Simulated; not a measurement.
# CrCl3: parallel and opposed starts, part 2 of 3

Wanted: the moments of CrCl3 and the energy of each order that was tried.

Plane-wave spin-polarised DFT; first run at PBEsol with U = 3.5 eV on Cr d; each input names its own settings.

So far, largest site moment (μB): step 2 (start 1: ferro ++) 2.82.

**3. Run 2 (antiferro +−)**

Level of this step: PBEsol with U = 3.5 eV on Cr d; plane-wave spin-polarised DFT, collinear, default PAW files, self-consistent single point.

Opposed moments come next; the k mesh has the same density, so that energies compare.

The shells start from the occupation matrices of the lowest run so far, in the hope that the orders share one orbital state.

input.yaml

```yaml
crystal:
  lattice:
    - [5.9959697142, 0.0, 0.0]
    - [-2.9939539373, 5.1951073216, 0.0]
    - [-0.9521325814, -1.6335001831, 5.9990567184]
  atoms:
    - { symbol: Cr, position: [0.16669417, 0.83326796, 0.99999691], spin: 3.0 }
    - { symbol: Cr, position: [0.83330583, 0.16673204, 3.09e-06], spin: -3.0 }
    - { symbol: Cl, position: [0.07390778, 0.42990995, 0.77754879] }
    - { symbol: Cl, position: [0.5703443, 0.9256745, 0.22233403] }
    - { symbol: Cl, position: [0.78631975, 0.78664955, 0.77657974] }
    - { symbol: Cl, position: [0.21368025, 0.21335045, 0.22342026] }
    - { symbol: Cl, position: [0.4296557, 0.0743255, 0.77766597] }
    - { symbol: Cl, position: [0.92609222, 0.57009005, 0.22245121] }
magnetization:
  spin_polarized: true
kpoints:
  mp_grid: { grid: [6, 6, 4] }
hamiltonian:
  xc: pbesol
  hubbard:
    occupation_matrices:
      a0_more:
        matrix:
          - [0.9877, 0.0003, 0.0007, -0.0003, 0.0005]
          - [0.0003, 0.6122, 0.0008, 0.2642, -0.0004]
          - [0.0007, 0.0008, 0.613, -0.0002, -0.2643]
          - [-0.0003, 0.2642, -0.0002, 0.8033, 0.0006]
          - [0.0005, -0.0004, -0.2643, 0.0006, 0.8028]
      a0_less:
        matrix:
          - [0.0662, -0.0001, -0.0002, 0.0001, -0.0002]
          - [-0.0001, 0.1815, -0.0002, -0.0781, 0.0002]
          - [-0.0002, -0.0002, 0.1814, 0.0, 0.0782]
          - [0.0001, -0.0781, 0.0, 0.1283, -0.0002]
          - [-0.0002, 0.0002, 0.0782, -0.0002, 0.1285]
      a1_more:
        matrix:
          - [0.9877, 0.0003, 0.0007, -0.0003, 0.0005]
          - [0.0003, 0.6122, 0.0008, 0.2642, -0.0004]
          - [0.0007, 0.0008, 0.613, -0.0002, -0.2643]
          - [-0.0003, 0.2642, -0.0002, 0.8033, 0.0006]
          - [0.0005, -0.0004, -0.2643, 0.0006, 0.8028]
      a1_less:
        matrix:
          - [0.0662, -0.0001, -0.0002, 0.0001, -0.0002]
          - [-0.0001, 0.1815, -0.0002, -0.0781, 0.0002]
          - [-0.0002, -0.0002, 0.1814, 0.0, 0.0782]
          - [0.0001, -0.0781, 0.0, 0.1283, -0.0002]
          - [-0.0002, 0.0002, 0.0782, -0.0002, 0.1285]
    sites:
      - { site: 0, l: d, u_eff: 3.5, starting_ns: [{ spin: up, occupation_matrix: a0_more }, { spin: down, occupation_matrix: a0_less }] }
      - { site: 1, l: d, u_eff: 3.5, starting_ns: [{ spin: up, occupation_matrix: a1_less }, { spin: down, occupation_matrix: a1_more }] }
    projectors: ortho-atomic
scf:
  occupations: { method: fermi_dirac, width: 0.05 }
  lower_state_search: "off"
checkpoint:
  write: ground.run
  compress: false
  write_wavefunctions: false
  write_every: 100000
output:
  write_density: true
  write_potential: true
  elf: true
  volumetric_format: npy
```

Started as:

```
$ dft run input.yaml --threads 8 --pin off --max-ram 15360MiB --backend cpu --events-out ev --progress --plain --runs-dir out
```

Numbers of over 12 decimals in the logs are rounded to 6 here.

Log:

```text
[...]
Crystal: 8 atoms, lattice volume = 186.869 Å³
Basis set: ecut = 420 eV, 3647 PW (Γ)
Bands: 46, of which v1, the nominal top of the filled ones, is band 35 counted from 1 (34 counted from 0)
Symmetry: 1 space group operations
[...]
k-points: 76 of 144 (time reversal used)
[...]
Starting moments: Σ|m| = 6 μB on 2 of 8 sites
Starting magnetic order: antiferromagnet; an inversion exchanges its spin sublattices: spin-degenerate at every k-point
[...]
SCF iter   1: F=—  HF=-13070.730038 eV  |F-HF|=—  |Δ(HF+E_count)|=         —  Δρ=4.72e-2 (↑4.72e-2 ↓4.72e-2)  dr2=2.94e1  dr2_m=4.18e-1  M=0.000 μB ∫|m|=7.166 μB  β_m=1.00  ethr=3.10e-3  ⟨swp⟩=7.5  Hψ=29644  notcnv=0  defer=33
[...]
SCF iter   9: F=—  HF=-13068.013567 eV  |F-HF|=—  |Δ(HF+E_count)|=   3.01e-3  Δρ=3.63e-4 (↑3.63e-4 ↓3.63e-4)  dr2=3.43e-4  dr2_m=1.52e-4  M=0.000 μB ∫|m|=6.996 μB  β_m=0.30  ethr=8.78e-7  ⟨swp⟩=2.0  Hψ=11394  notcnv=0  defer=608
[...]
spin-set hold released at iteration 9 (site moments contracting): the magnetisation degrees of freedom join the quasi-Newton model from the next iteration; the mixer history was flushed
SCF iter  10: F=—  HF=-13068.015057 eV  |F-HF|=—  |Δ(HF+E_count)|=   1.49e-3  Δρ=2.35e-4 (↑2.35e-4 ↓2.35e-4)  dr2=4.09e-5  dr2_m=8.38e-5  M=0.000 μB ∫|m|=6.992 μB  β_m=0.63  ethr=4.90e-7  ⟨swp⟩=2.0  Hψ=9531  notcnv=0  defer=608
[...]
SCF iter  15: F=-13068.016939 eV  HF=-13068.016939 eV  |F-HF|=5.41e-9  |Δ(HF+E_count)|=   4.99e-9  Δρ=7.16e-7 (↑7.16e-7 ↓6.86e-7)  dr2=6.97e-9  dr2_m=2.45e-10  M=0.000 μB ∫|m|=6.961 μB  ethr=1.43e-10  ⟨swp⟩=12.1  Hψ=22374  notcnv=0
SCF 1 converged in 15 iterations: F = -13068.016939 eV  dr2 = 6.97e-9
[...]
SCF converged after 15 iterations
Magnetization: 0.0000 μB (35.0000 up, 35.0000 down)
Absolute magnetization: 6.9546 μB (∫|ρ↑−ρ↓|, with the PAW one-centre terms)
[...]
Per-site moments (μB) at R_I (Å): [(2.788065, 0.969597), (-2.788065, 0.969597), (-0.000435595, 0.969682), (-0.000419322, 0.969597), (1.6593904399673212e-5, 0.970031), (-1.6648884967468278e-5, 0.970031), (0.000419274, 0.969597), (0.000435544, 0.969682)]
Free energy (F): -13068.016939 eV
[...]
Internal energy: -13068.016939 eV  (E = F + TS)
E sigma→0 (E₀):  -13068.016939 eV
Fermi energy:    3.972568 eV
[...]
--- Specified on-site occupations, and those of the state reported ---
  electrons in the specified blocks: 9.0098 specified, 9.0105 found
  site 1 (l=d) ↓: largest change of an orbital's occupation 0.0095; electrons 3.8190 specified, 3.8024 found; spectral distance 0.0128
  site 0 (l=d) ↑: largest change of an orbital's occupation 0.0095; electrons 3.8190 specified, 3.8024 found; spectral distance 0.0128
[...]
--- Band table (eV; the first three rows and the last of 152) ---
  k-point 0 ↑: bands = [... 31 lower, 2.3415, 2.3849, 2.6110, 2.6385, 5.3228, 5.3650, 7.0360, 7.1194, ... 7 higher]
  k-point 1 ↑: bands = [... 31 lower, 2.3126, 2.3319, 2.5998, 2.6225, 5.3492, 5.3576, 7.0592, 7.1697, ... 7 higher]
  k-point 2 ↑: bands = [... 31 lower, 2.2986, 2.3528, 2.5810, 2.6198, 5.3473, 5.3793, 7.0754, 7.1192, ... 7 higher]
  k-point 75 ↓: bands = [... 31 lower, 2.1183, 2.2856, 2.5062, 2.5419, 5.2146, 5.2869, 6.9985, 7.0596, ... 7 higher]
Occupation matrices written to <dir>
```

Wall time 29 s (8 threads of Arm Neoverse V1, shared host); peak memory 1.4 GiB.

Site moment by atom:

| atom | site moment (μB) |
| --- | --- |
| Cr1 | 2.79 |
| Cr2 | -2.79 |
| Cl3 | 0.00 |
| Cl4 | 0.00 |
| Cl5 | 0.00 |
| Cl6 | 0.00 |
| Cl7 | 0.00 |
| Cl8 | 0.00 |

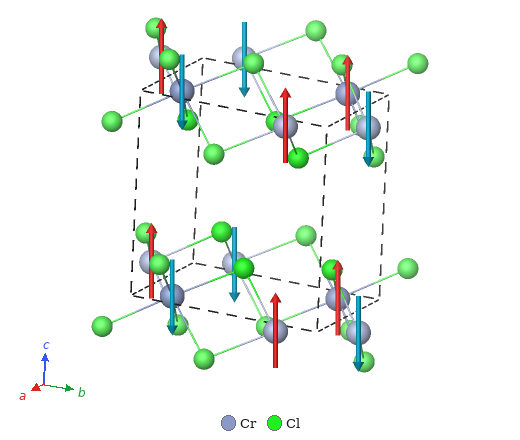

Site moment as arrows, the longest 2.79 μB. Up and down stand for the sign. Arrows give size and sign along the axis of quantisation, drawn up and down the page. The two directions have two colours. Some periodic images of atoms are drawn too.

The run ends antiferromagnetic, with moments up to 2.79 μB, 5.75 meV an atom above the first run in free energy.

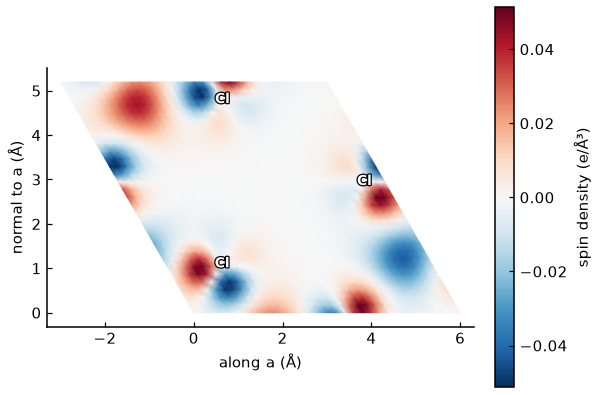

Spin density in the ab plane at fractional z = 0.222, with atoms of Cl within 0.2 Å of it.

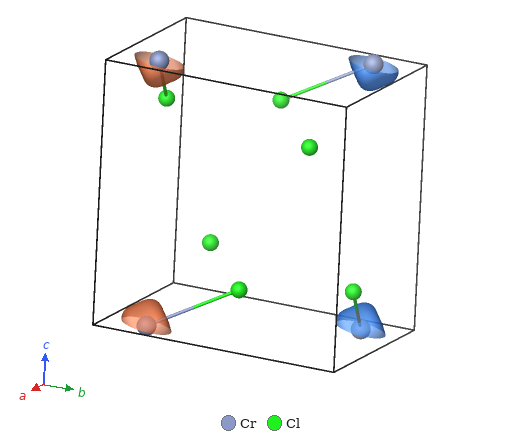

Surfaces of spin density = ±0.97 e/Å³, which hold about 50 % of the integral of its size. The two colours are the two signs. Bonds to atoms that aren't drawn are left out.

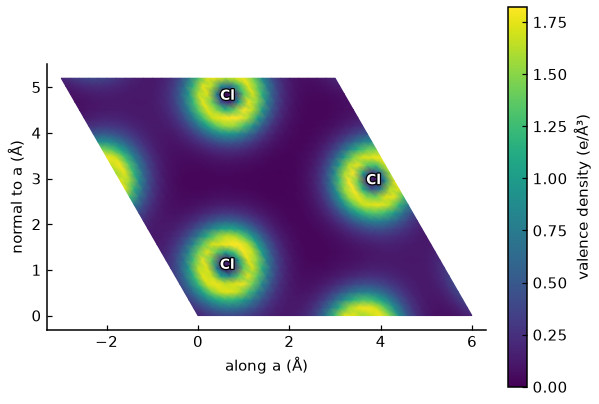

Valence density in the ab plane at fractional z = 0.222, with atoms of Cl within 0.2 Å of it. It is the smooth field of the valence electrons, not physical close to the nuclei.

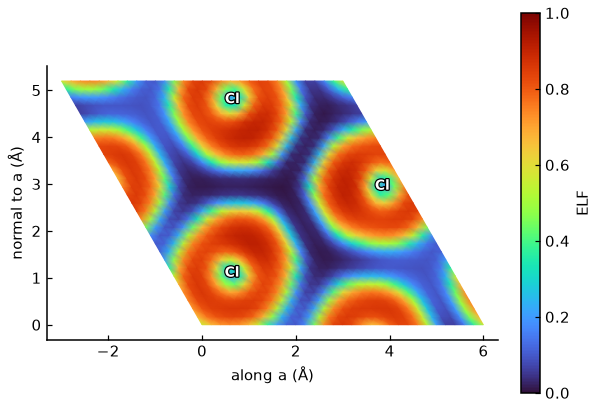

ELF in the ab plane at fractional z = 0.222, with atoms of Cl within 0.2 Å of it. It is the smooth field of the valence electrons, not physical close to the nuclei.

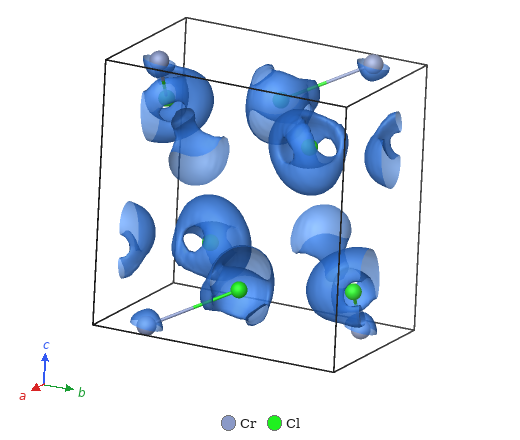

Surface of ELF = 0.85. Bonds to atoms that aren't drawn are left out.

**4. Run 3 (antiferro q=(0,1/2,1/2) +−+−)**

Wavevectors q are in fractions of the reciprocal vectors of the first cell as typed.

The shells start from the occupation matrices of the lowest run so far, in the hope that the orders share one orbital state.

The cell is doubled to 16 atoms to hold this order.

input.yaml

```yaml
crystal:
  lattice:
    - [5.9959697142, 0.0, 0.0]
    - [-5.9879078746, 10.3902146432, 0.0]
    - [-3.9460865187, 3.5616071385, 5.9990567184]
  atoms:
    - { symbol: Cr, position: [0.16669417, 0.916635525, 0.99999691], spin: 3.0 }
    - { symbol: Cr, position: [0.16669417, 0.416635525, 0.99999691], spin: -3.0 }
    - { symbol: Cr, position: [0.83330583, 0.083364475, 3.09e-06], spin: 3.0 }
    - { symbol: Cr, position: [0.83330583, 0.583364475, 3.09e-06], spin: -3.0 }
    - { symbol: Cl, position: [0.07390778, 0.82618058, 0.77754879] }
    - { symbol: Cl, position: [0.07390778, 0.32618058, 0.77754879] }
    - { symbol: Cl, position: [0.5703443, 0.351670235, 0.22233403] }
    - { symbol: Cl, position: [0.5703443, 0.851670235, 0.22233403] }
    - { symbol: Cl, position: [0.78631975, 0.005034905, 0.77657974] }
    - { symbol: Cl, position: [0.78631975, 0.505034905, 0.77657974] }
    - { symbol: Cl, position: [0.21368025, 0.994965095, 0.22342026] }
    - { symbol: Cl, position: [0.21368025, 0.494965095, 0.22342026] }
    - { symbol: Cl, position: [0.4296557, 0.648329765, 0.77766597] }
    - { symbol: Cl, position: [0.4296557, 0.148329765, 0.77766597] }
    - { symbol: Cl, position: [0.92609222, 0.17381942, 0.22245121] }
    - { symbol: Cl, position: [0.92609222, 0.67381942, 0.22245121] }
magnetization:
  spin_polarized: true
kpoints:
  mp_grid: { grid: [5, 3, 4] }
hamiltonian:
  xc: pbesol
  hubbard:
    occupation_matrices:
      a0_more:
        matrix:
          - [0.9877, 0.0003, 0.0007, -0.0003, 0.0005]
          - [0.0003, 0.6122, 0.0008, 0.2642, -0.0004]
          - [0.0007, 0.0008, 0.613, -0.0002, -0.2643]
          - [-0.0003, 0.2642, -0.0002, 0.8033, 0.0006]
          - [0.0005, -0.0004, -0.2643, 0.0006, 0.8028]
      a0_less:
        matrix:
          - [0.0662, -0.0001, -0.0002, 0.0001, -0.0002]
          - [-0.0001, 0.1815, -0.0002, -0.0781, 0.0002]
          - [-0.0002, -0.0002, 0.1814, 0.0, 0.0782]
          - [0.0001, -0.0781, 0.0, 0.1283, -0.0002]
          - [-0.0002, 0.0002, 0.0782, -0.0002, 0.1285]
      a1_more:
        matrix:
          - [0.9877, 0.0003, 0.0007, -0.0003, 0.0005]
          - [0.0003, 0.6122, 0.0008, 0.2642, -0.0004]
          - [0.0007, 0.0008, 0.613, -0.0002, -0.2643]
          - [-0.0003, 0.2642, -0.0002, 0.8033, 0.0006]
          - [0.0005, -0.0004, -0.2643, 0.0006, 0.8028]
      a1_less:
        matrix:
          - [0.0662, -0.0001, -0.0002, 0.0001, -0.0002]
          - [-0.0001, 0.1815, -0.0002, -0.0781, 0.0002]
          - [-0.0002, -0.0002, 0.1814, 0.0, 0.0782]
          - [0.0001, -0.0781, 0.0, 0.1283, -0.0002]
          - [-0.0002, 0.0002, 0.0782, -0.0002, 0.1285]
    sites:
      - { site: 0, l: d, u_eff: 3.5, starting_ns: [{ spin: up, occupation_matrix: a0_more }, { spin: down, occupation_matrix: a0_less }] }
      - { site: 1, l: d, u_eff: 3.5, starting_ns: [{ spin: up, occupation_matrix: a0_less }, { spin: down, occupation_matrix: a0_more }] }
      - { site: 2, l: d, u_eff: 3.5, starting_ns: [{ spin: up, occupation_matrix: a1_more }, { spin: down, occupation_matrix: a1_less }] }
      - { site: 3, l: d, u_eff: 3.5, starting_ns: [{ spin: up, occupation_matrix: a1_less }, { spin: down, occupation_matrix: a1_more }] }
    projectors: ortho-atomic
scf:
  occupations: { method: fermi_dirac, width: 0.05 }
  lower_state_search: "off"
checkpoint:
  write: ground.run
  compress: false
  write_wavefunctions: false
  write_every: 100000
```

Log:

```text
[...]
Crystal: 16 atoms, lattice volume = 373.738 Å³
Basis set: ecut = 420 eV, 7295 PW (Γ)
Bands: 92, of which v1, the nominal top of the filled ones, is band 70 counted from 1 (69 counted from 0)
Symmetry: 2 space group operations
[...]
k-points: 31 of 60
[...]
Starting moments: Σ|m| = 12 μB on 4 of 16 sites
[...]
Free energy (F): -26136.088126 eV
[...]
Internal energy: -26136.088126 eV  (E = F + TS)
E sigma→0 (E₀):  -26136.088126 eV
Fermi energy:    3.962553 eV
[...]
--- Specified on-site occupations, and those of the state reported ---
  electrons in the specified blocks: 18.0196 specified, 18.0177 found
[...]
Occupation matrices written to <dir>
[key lines of the parts left out:]
SCF converged after 16 iterations
Magnetization: 0.0000 μB (70.0000 up, 70.0000 down)
```

The job ended after 38 s (8 threads; peak memory 3 GiB; 5 min of CPU time).

Site moment by atom:

| atom | site moment (μB) |
| --- | --- |
| Cr1 | 2.81 |
| Cr2 | -2.81 |
| Cr3 | 2.81 |
| Cr4 | -2.81 |
| Cl5 | 0.00 |
| Cl6 | 0.00 |
| Cl7 | 0.06 |
| Cl8 | -0.06 |
| Cl9 | -0.06 |
| Cl10 | 0.06 |
| Cl11 | -0.06 |
| Cl12 | 0.06 |
| Cl13 | 0.06 |
| Cl14 | -0.06 |
| Cl15 | 0.00 |
| Cl16 | 0.00 |

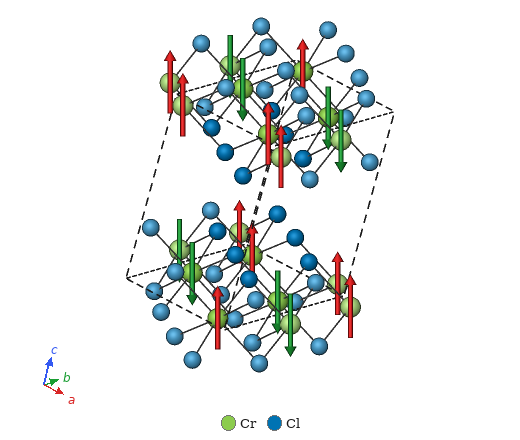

Site moment as arrows, the longest 2.81 μB. Up and down stand for the sign. Arrows give size and sign along the axis of quantisation, drawn up and down the page. The two directions have two colours. Some periodic images of atoms are drawn too.

The run ends antiferromagnetic, with moments up to 2.81 μB, 2.36 meV an atom above the first run in free energy.

**5. Run 4 (antiferro q=(1/2,1/2,0) +−−+)**

A self-consistent run from these starting moments shows which magnetic state they lead to.

To compare like with like, the orbital state of the lowest run so far is carried over.

The cell is doubled to 16 atoms to hold this order.

This run holds the same structure in another cell (a 5.996 → 11.992 Å, b 11.992 → 6.000 Å, c 8.015 → 6.290 Å, α 50.9 → 107.5°, β 119.5 → 98.7°, γ 120.0 → 60.0°).

input.yaml

```yaml
crystal:
  lattice:
    - [11.9919394284, 0.0, 0.0]
    - [3.0020157769, 5.1951073216, 0.0]
    - [-0.9521325814, -1.6335001831, 5.9990567184]
  atoms:
    - { symbol: Cr, position: [0.666713105, 0.83326796, 0.99999691], spin: 3.0 }
    - { symbol: Cr, position: [0.166713105, 0.83326796, 0.99999691], spin: -3.0 }
    - { symbol: Cr, position: [0.333286895, 0.16673204, 3.09e-06], spin: -3.0 }
    - { symbol: Cr, position: [0.833286895, 0.16673204, 3.09e-06], spin: 3.0 }
    - { symbol: Cl, position: [0.821998915, 0.42990995, 0.77754879] }
    - { symbol: Cl, position: [0.321998915, 0.42990995, 0.77754879] }
    - { symbol: Cl, position: [0.8223349, 0.9256745, 0.22233403] }
    - { symbol: Cl, position: [0.3223349, 0.9256745, 0.22233403] }
    - { symbol: Cl, position: [0.9998351, 0.78664955, 0.77657974] }
    - { symbol: Cl, position: [0.4998351, 0.78664955, 0.77657974] }
    - { symbol: Cl, position: [0.0001649, 0.21335045, 0.22342026] }
    - { symbol: Cl, position: [0.5001649, 0.21335045, 0.22342026] }
    - { symbol: Cl, position: [0.1776651, 0.0743255, 0.77766597] }
    - { symbol: Cl, position: [0.6776651, 0.0743255, 0.77766597] }
    - { symbol: Cl, position: [0.178001085, 0.57009005, 0.22245121] }
    - { symbol: Cl, position: [0.678001085, 0.57009005, 0.22245121] }
magnetization:
  spin_polarized: true
kpoints:
  mp_grid: { grid: [3, 6, 4] }
hamiltonian:
  xc: pbesol
  hubbard:
    occupation_matrices:
      a0_more:
        matrix:
          - [0.9877, 0.0003, 0.0007, -0.0003, 0.0005]
          - [0.0003, 0.6122, 0.0008, 0.2642, -0.0004]
          - [0.0007, 0.0008, 0.613, -0.0002, -0.2643]
          - [-0.0003, 0.2642, -0.0002, 0.8033, 0.0006]
          - [0.0005, -0.0004, -0.2643, 0.0006, 0.8028]
      a0_less:
        matrix:
          - [0.0662, -0.0001, -0.0002, 0.0001, -0.0002]
          - [-0.0001, 0.1815, -0.0002, -0.0781, 0.0002]
          - [-0.0002, -0.0002, 0.1814, 0.0, 0.0782]
          - [0.0001, -0.0781, 0.0, 0.1283, -0.0002]
          - [-0.0002, 0.0002, 0.0782, -0.0002, 0.1285]
      a1_more:
        matrix:
          - [0.9877, 0.0003, 0.0007, -0.0003, 0.0005]
          - [0.0003, 0.6122, 0.0008, 0.2642, -0.0004]
          - [0.0007, 0.0008, 0.613, -0.0002, -0.2643]
          - [-0.0003, 0.2642, -0.0002, 0.8033, 0.0006]
          - [0.0005, -0.0004, -0.2643, 0.0006, 0.8028]
      a1_less:
        matrix:
          - [0.0662, -0.0001, -0.0002, 0.0001, -0.0002]
          - [-0.0001, 0.1815, -0.0002, -0.0781, 0.0002]
          - [-0.0002, -0.0002, 0.1814, 0.0, 0.0782]
          - [0.0001, -0.0781, 0.0, 0.1283, -0.0002]
          - [-0.0002, 0.0002, 0.0782, -0.0002, 0.1285]
    sites:
      - { site: 0, l: d, u_eff: 3.5, starting_ns: [{ spin: up, occupation_matrix: a0_more }, { spin: down, occupation_matrix: a0_less }] }
      - { site: 1, l: d, u_eff: 3.5, starting_ns: [{ spin: up, occupation_matrix: a0_less }, { spin: down, occupation_matrix: a0_more }] }
      - { site: 2, l: d, u_eff: 3.5, starting_ns: [{ spin: up, occupation_matrix: a1_less }, { spin: down, occupation_matrix: a1_more }] }
      - { site: 3, l: d, u_eff: 3.5, starting_ns: [{ spin: up, occupation_matrix: a1_more }, { spin: down, occupation_matrix: a1_less }] }
    projectors: ortho-atomic
scf:
  occupations: { method: fermi_dirac, width: 0.05 }
  lower_state_search: "off"
checkpoint:
  write: ground.run
  compress: false
  write_wavefunctions: false
  write_every: 100000
```

Log:

```text
[...]
Crystal: 16 atoms, lattice volume = 373.738 Å³
Basis set: ecut = 420 eV, 7295 PW (Γ)
Bands: 92, of which v1, the nominal top of the filled ones, is band 70 counted from 1 (69 counted from 0)
Symmetry: 2 space group operations
[...]
k-points: 38 of 72
[...]
Starting moments: Σ|m| = 12 μB on 4 of 16 sites
[...]
Free energy (F): -26136.089009 eV
[...]
Internal energy: -26136.089009 eV  (E = F + TS)
E sigma→0 (E₀):  -26136.089009 eV
Fermi energy:    3.975687 eV
[...]
--- Specified on-site occupations, and those of the state reported ---
  electrons in the specified blocks: 18.0196 specified, 18.0180 found
[...]
Occupation matrices written to <dir>
[key lines of the parts left out:]
SCF converged after 15 iterations
Magnetization: 0.0000 μB (70.0000 up, 70.0000 down)
```

Wall time 42 s (8 threads); peak memory 3.2 GiB.

The run ends antiferromagnetic, with moments up to 2.81 μB, 2.30 meV an atom above the first run in free energy.

(Part 2 of 3 ends here.)

[Logs and program files are shortened in this print: banners, set-up blocks, solver, clock and traceback lines can be left out without a mark of their own.]

[Logs are printed without paths, hosts, clocks, repeated set-up lines and the standing remarks that a program may print on its own settings, such as how far it seeks lower states.]

[Hosts, paths, dates, database ids (printed as entryN), source tags and the programs' standing remarks are cut or masked in the printed files.]

[Where a cell is said to come from a database of computed structures, the database is the Materials Project.]
